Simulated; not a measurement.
# S_i in Li₉S₃N by LDA and PBEsol

An S interstitial, placed in a void with 8 neighbours (S_i) in Li₉S₃N (Pm3̄m), in a supercell of 104 atoms, run with LDA and with PBEsol, both on PBEsol geometries, the first with 1 × 1 × 1 k-points, the second with 2 × 2 × 2 k-points. Chemical potentials are those of the pure elements in each functional. For S this is the S-rich limit, where the defect costs the least; other conditions shift all charge states alike. Each panel has its own valence edge at zero. The table lists the levels that lie inside the gap in both.

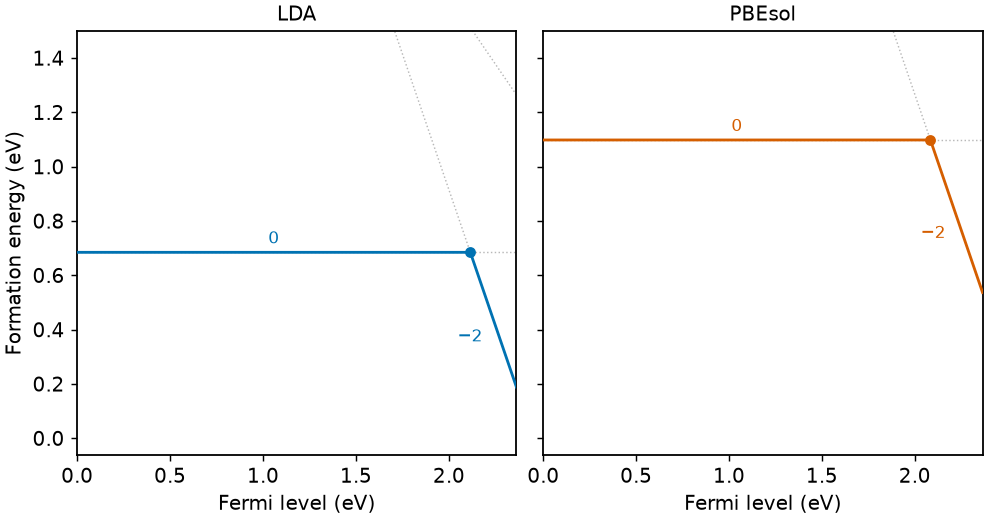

| level above the valence edge (eV) | LDA | PBEsol |
| --- | --- | --- |
| ε(0/−2) | 2.12 | 2.08 |
| gap | 2.36 | 2.37 |

The gap goes from 2.36 to 2.37 eV. Through the gap the lowest state goes 0 → −2 in both. ε(0/−2) moves down by 0.03 eV, counted from each one's valence edge. Under these conditions the neutral defect costs 0.68 eV in LDA and 1.10 eV in PBEsol. The k-points differ too, so differences of a tenth of an eV needn't come from the functional. Charge states from +1 to −2 were run. Only this site was run; in some charge states another one may be lower. Dotted lines continue the other charge states. The host's structure is taken as given; whether Li₉S₃N has it at room conditions isn't tested.

Values given without a source come from calculations.

Measured cost of this study's runs, whether or not they are used above, all on 4 threads of Arm Neoverse V2, shared host:

| run | level | formula | atoms | charge | k-mesh | cutoff | runs | wall time |
| --- | --- | --- | --- | --- | --- | --- | --- | --- |
| relaxation of atoms | PBEsol | Li72S25N8 | 105 | -2 to 0 | 1×1×1 | 420 eV | 2 | 3.8 to 8.8 min each |
| relaxation of atoms | PBEsol, spin-polarised | Li72S25N8 | 105 | -1 to +1 | 1×1×1 | 420 eV | 3 | 4.3 to 6.4 min each |
| relaxation of atoms | PBEsol | Li9S3N | 13 in the unit cell | 0 | 1×1×1 | 420 eV | 1 | 20 s |
| SCF and bands | PBEsol | Li9S3N | 13 | 0 | 5×5×5 | 420 eV | 2 | 3.9 to 4.2 s each |
| SCF, from a saved state | PBEsol | Li72S25N8 | 105 | -2 to 0 | 2×2×2 | 420 eV | 5 | 2.2 to 2.7 min each |
| SCF and fields at the nuclei, from a saved state | PBEsol, spin-polarised | Li72S25N8 | 105 | -1 to +1 | 2×2×2 | 420 eV | 3 | 5.5 to 5.7 min each |
| SCF | PBEsol | Li9S3N | 104 | 0 | 2×2×2 | 420 eV | 1 | 16 s |
| place-levels (post-processing) | PBEsol | Li72S25N8 | 105 | 0 | – | – | 1 | 0.58 s |
| SCF | LDA | Li72S25N8 | 105 | -2 to 0 | 1×1×1 | 420 eV | 2 | 24 to 25 s each |
| SCF | LDA, spin-polarised | Li72S25N8 | 105 | -1 to +1 | 1×1×1 | 420 eV | 3 | 73 to 94 s each |
| SCF | LDA | Li9S3N | 104 | 0 | 1×1×1 | 420 eV | 1 | 17 s |
| SCF and bands | LDA | Li9S3N | 13 | 0 | 5×5×5 | 420 eV | 1 | 3.8 s |
| place-levels (post-processing) | LDA | Li72S25N8 | 105 | 0 | – | – | 1 | 0.33 s |

Each time is that of one step. Some steps read the files of earlier runs, which need not all be listed here.
